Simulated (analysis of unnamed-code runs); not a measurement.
# Configuration-coordinate diagram: V_C(2) in CaC₂

A C vacancy (V_C(2)) in CaC₂ (C2/m), in a supercell of 48 atoms, r²SCAN. The upper curve is the defect before it captures an electron that waits at the conduction-band edge, the lower one after the capture. Points are runs on the straight line between the two relaxed structures, lines harmonic fits.

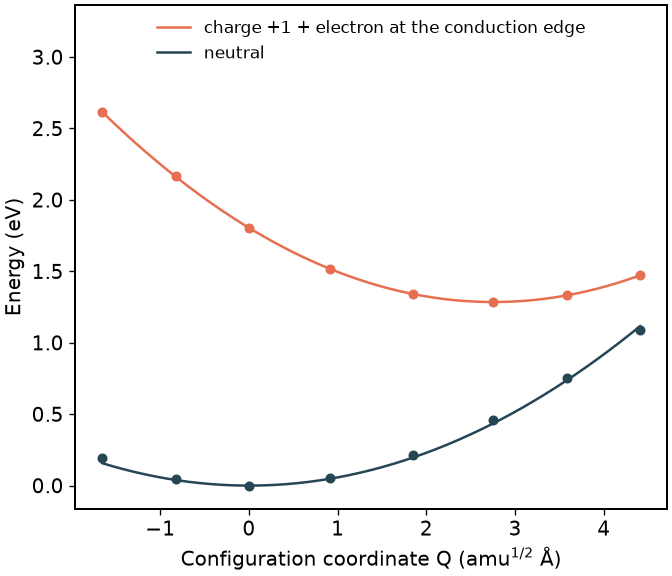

The two minima lie 2.76 amu¹ᐟ² Å apart, and the upper one is 1.29 eV higher. That 1.29 eV is the energy set free when the electron is captured. The fitted curves cross 0.61 eV above the upper minimum, at Q = 5.75, beyond the computed points, so that figure rests on the fits. The curvatures amount to vibrations of 22 meV below and 24 meV above; with the relaxation energies of 0.46 and 0.52 eV this gives Huang–Rhys factors of 21.0 and 21.8. Whether CaC₂ takes this structure at room conditions isn't tested here. The diagram follows a single effective mode.

Wall times in the study that this comes from, which may hold more runs than are used here, all on 4 threads of Intel Xeon 6975P-C (Granite Rapids), shared host:

| run | level | formula | atoms | charge | k-mesh | cutoff | runs | wall time |
| --- | --- | --- | --- | --- | --- | --- | --- | --- |
| SCF | r2SCAN | CaC2 | 6 | 0 | 8×8×4 | 500 eV | 1 | 1.9 s |
| SCF | r2SCAN | CaC2 | 48 | 0 | 1×1×1 | 500 eV | 2 | 2.6 to 5.2 s each |
| relaxation of atoms | r2SCAN | CaC2 | 48 | 0 | 1×1×1 | 500 eV | 3 | 8.7 to 17 s each |
| relaxation of atoms | r2SCAN, spin-polarised | Ca16C31 | 47 | +1 | 1×1×1 | 500 eV | 1 | 2.5 min |
| relaxation of atoms | r2SCAN | Ca16C31 | 47 | 0 | 1×1×1 | 500 eV | 1 | 31 s |
| relaxation of atoms | r2SCAN, spin-polarised | Ca16C31 | 47 | 0 | 1×1×1 | 500 eV | 1 | 49 s |
| write-host-input (post-processing) | r2SCAN | CaC2 | 6 | 0 | – | – | 2 | 0.3 to 0.32 s each |
| SCF and fields at the nuclei, from a saved state | r2SCAN, spin-polarised | Ca16C31 | 47 | +1 | 1×1×1 | 500 eV | 1 | 9.6 s |
| SCF, from a saved state | r2SCAN | Ca16C31 | 47 | 0 | 1×1×1 | 500 eV | 2 | 3 to 7.7 s each |
| SCF and fields at the nuclei, from a saved state | r2SCAN, spin-polarised | Ca16C31 | 47 | 0 | 1×1×1 | 500 eV | 1 | 10 s |
| SCF and bands | r2SCAN | CaC2 | 6 | 0 | 8×8×4 | 500 eV | 1 | 6.9 s |
| place-levels (post-processing) | r2SCAN | Ca16C31 | 47 | 0 | – | – | 1 | 0.18 s |
| SCF, from a saved state | r2SCAN, spin-polarised | Ca16C31 | 47 | +1 | 1×1×1 | 500 eV | 8 | 4.3 to 17 s each |
| SCF, from a saved state | r2SCAN, spin-polarised | Ca16C31 | 47 | 0 | 1×1×1 | 500 eV | 8 | 4.3 to 15 s each |

Each time is that of one step. Some steps read the files of earlier runs, which need not all be listed here.
